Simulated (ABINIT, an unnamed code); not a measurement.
Two runs on BN (R3m).

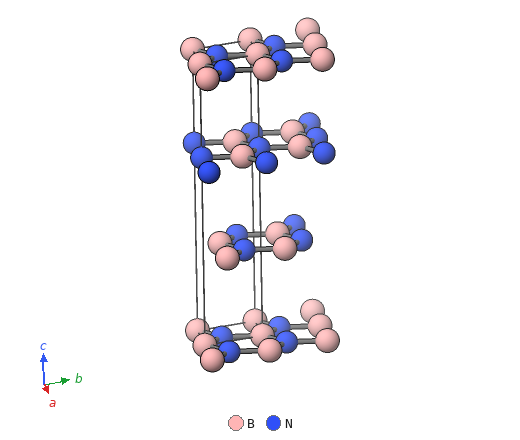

The structure (boron pink, nitrogen blue). Bonds to atoms that aren't drawn are left out. 2×2×1 conventional cells are drawn. Some periodic images of atoms are drawn too.

```xyz
2
Lattice="1.2511 0.7223 3.3729 -1.2511 0.7223 3.3729 0.0000 -1.4447 3.3729" Properties=species:S:1:pos:R:3 pbc="T T T"
B     0.0000    0.0000   10.1155
N     0.0000    0.0000    3.3672
```

The cell and positions are those that the Materials Project relaxed with its own functionals (PBE, PBE+U or r2SCAN), kept fixed. This is not the form that BN usually takes at ambient conditions.

The first (ABINIT, G0W0 on LDA, norm-conserving files, 6×6×6 mesh, 16 bands, screening to 114.3 eV, Godby-Needs plasmon pole) moved the gap on the mesh from 4.13 eV to 5.79 eV.

Q: What gap does the second give (ABINIT, G0W0 on LDA, norm-conserving files, 6×6×6 mesh, 16 bands, screening to 114.3 eV, contour deformation)?

5.82 eV, that is +0.03 eV from the first. These two treatments agree here; that need not hold for other pole counts or grids.

In the G0W0 run levels were corrected at 3 k points alone, so a gap called «on the mesh» is the least over those, and an edge elsewhere would be missed.

A denser mesh or path gives a starting gap of 4.08 eV: the GW mesh misses a band edge, so its gaps are not the fundamental one.

Wall times in the study that this comes from, which may hold more runs than are used here (ABINIT, LDA, BN, 2 atoms, cutoff 36 Ha), all on 1 thread of Arm Neoverse V1, shared host:

| run | k-mesh | bands | screening cutoff | frequencies | wall time |
| --- | --- | --- | --- | --- | --- |
| SCF | 10×10×10 | – | – | – | 60 s |
| states at fixed density | 6×6×6 | 37 | – | – | 35 s |
| screening | 6×6×6 | 16 | 4.2 Ha | plasmon pole | 41 s |
| G0W0 self-energy | 6×6×6 | 16 | 4.2 Ha | plasmon pole | 8.5 s |
| screening | 6×6×6 | 16 | 4.2 Ha | – | 43 s |
| G0W0 self-energy | 6×6×6 | 16 | 4.2 Ha | contour deformation | 8.4 s |

Each time is that of one step. Some steps read the files of earlier runs, which need not all be listed here.

[Paths, hosts, dates, memory and timing lines, banners, echoed tables and standing remarks are left out of the program output.]

[Logs are printed without paths, hosts, clocks, repeated set-up lines and the standing remarks that a program may print on its own settings, such as how far it seeks lower states.]

[Runs of the session that timed out or met a known fault of the program may be left out.]

[Hosts, paths, dates, database ids (printed as entryN), source tags and the programs' standing remarks are cut or masked in the printed files.]

[G0W0 gaps are taken among the corrected bands and points alone; a level outside them can change the order at an edge.]

[Where the unnamed code stands beside ABINIT at settings called matched, ABINIT's density can come from a denser mesh and the files from another edition; pairs whose starting gaps differed by over 0.03 eV were left out, so agreement reads better than it is.]
